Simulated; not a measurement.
```
CELL_PARAMETERS angstrom
-1.54980 -1.52165 1.48412
-1.62989 1.53382 -1.55205
1.56196 -1.60710 -1.55740
ATOMIC_POSITIONS crystal
Zn 0.00000 0.00000 0.00000
```

Space group P-1; a structure from a database of computed crystals, not necessarily the ambient phase; changed on purpose from its base cell (cell strained at random at fixed volume); computed pressure about 7 GPa in this cell.

Method: the program Kohn-Sham DFT of a periodic cell, HF with D4, built-in PAW.

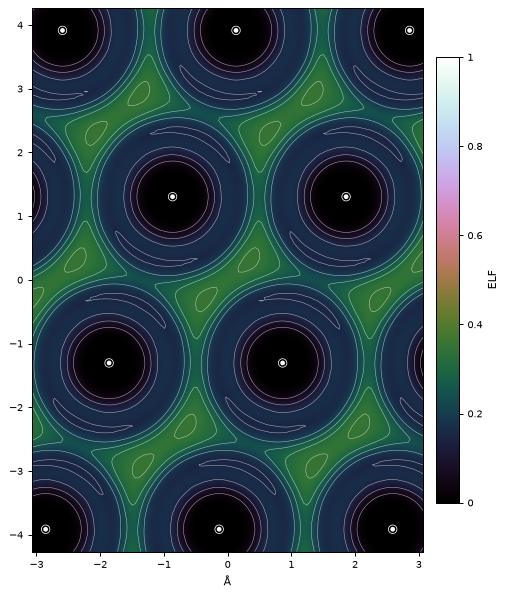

Zn. Electron localisation function on the (101̄) plane of the conventional cell. Circles mark the nuclei in the plane (Zn).

In a PAW calculation such maps are meaningful between the atoms, not at the nuclei.

### Read the bonding off the picture.

Atoms in the plane: Zn.
Zn–Zn (2.72 Å): the ELF is about 0.25 at the midpoint (no shared electron pair shows on this line).
Zn–Zn (2.79 Å): the ELF is about 0.25 at the midpoint (no localised pair shows between them).

Timing: the run behind this needed 1.9 min of wall time on 2 threads of AMD EPYC (Zen 3), with a peak memory of 0.76 GiB. Command: `dft run input.yaml --threads 2 --pin off --max-ram 5632MiB --backend cpu --events-out ev --progress --plain --runs-dir out`. The host was shared, so the time is rough. The program was a development build.
